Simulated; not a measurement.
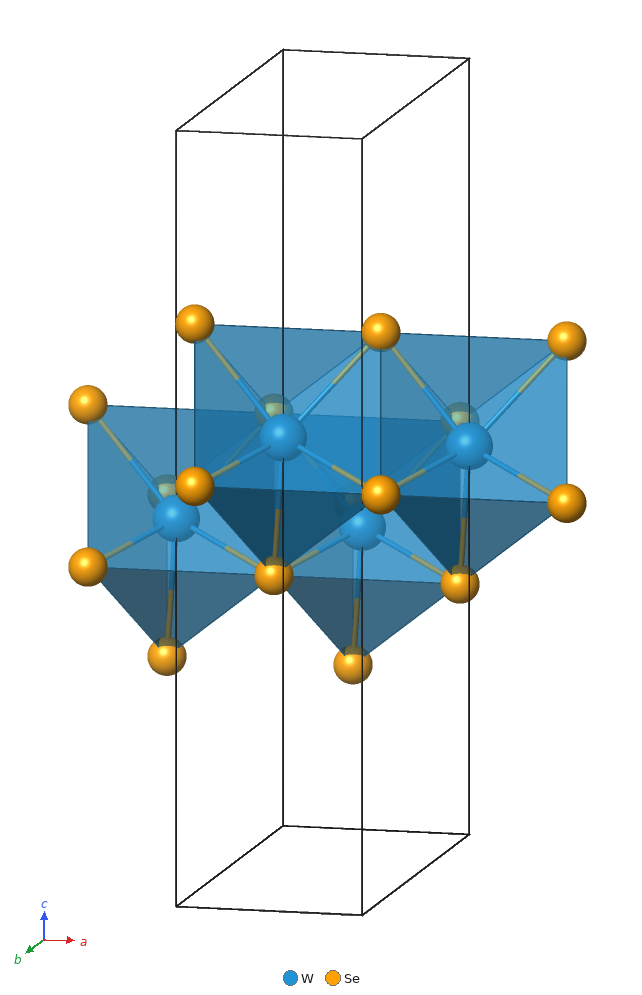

Structure drawing (polyhedral), viewed from a general direction. The parallelepiped is the simulation cell. Some atoms of the next cells are drawn as well.

- This is WSe2.
- Cell content 1 W, 2 Se; Z = 1.
- The polyhedra are WSe6 trigonal prisms; they share edges.
- W is coordinated by six Se in a trigonal prismatic arrangement. The Se atoms are each bonded to three W in a trigonal pyramidal arrangement. Not all metal-metal contacts are counted.
- The bonds build WSe2 layers parallel to (001).

The structure was taken from a structure listed in the Materials Project. The cell was then strained or its atoms displaced on purpose. It went into a calculation with the program.

The run behind this (2 SCF iterations) needed 20 s (wall time) on one thread of Intel Xeon Platinum 8259CL (Skylake/Cascade Lake). Shared host; development build.
